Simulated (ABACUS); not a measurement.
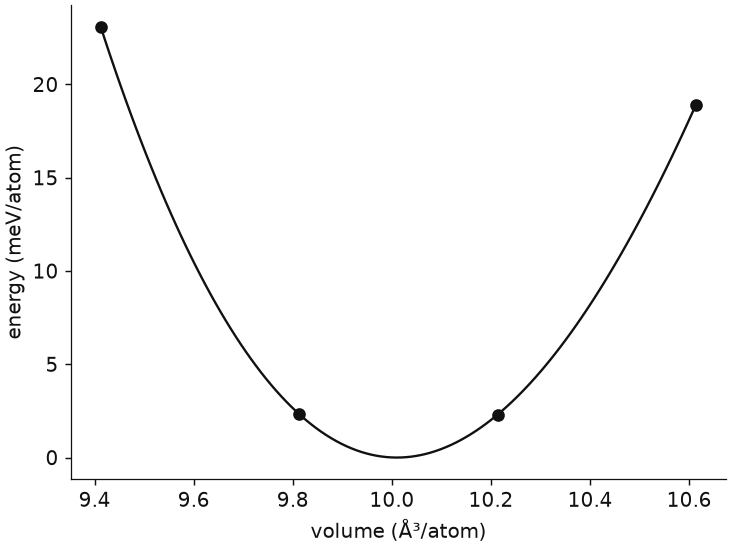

The figure shows the energy against volume for FeO, space group Fm-3m (No. 225).

Starting cell:
```yaml
crystal:
  lattice:
    - [0.00000, 2.15540, 2.15540]
    - [2.15540, 0.00000, 2.15540]
    - [2.15540, 2.15540, 0.00000]
  atoms:
    - { symbol: Fe, position: [0.00000, 0.00000, 0.00000] }
    - { symbol: O, position: [0.50000, 0.50000, 0.50000] }
```

Computed with ABACUS 3.10.1: DFT in plane waves or numerical atomic orbitals with pseudopotentials, collinear spins; energies at scaled volumes of the given cell, shape and fractions fixed, counted from the fit's minimum, third-order Birch-Murnaghan fit. Level: PBE, collinear spin.

k mesh 10×10×10; occupations Fermi–Dirac; smearing width 0.05 eV; potentials unnamed-code NC PBE; wave cutoff 1361 eV; density cutoff 5442 eV; program settings basis DZP.

From this curve and the settings, what does the calculation give for the pressure at the same points?

The pressure falls from 13.08 GPa at volume 9.41 Å³/atom to −9.49 GPa at 10.61 Å³/atom, and changes sign near 10.02 Å³/atom.

```
volume (Å³/atom)  pressure (GPa)
            9.41           13.08
            9.81            3.85
           10.21           -3.57
           10.61           -9.49
```

Caveats: home made orbitals.

Cost: 4 of the runs behind this (PBE equation of state; inputs of 2 atoms) needed 21 to 30 s of wall time each, on 4 MPI ranks of Intel Xeon Platinum 8488C (Sapphire Rapids). The hosts were shared, so the times are rough.
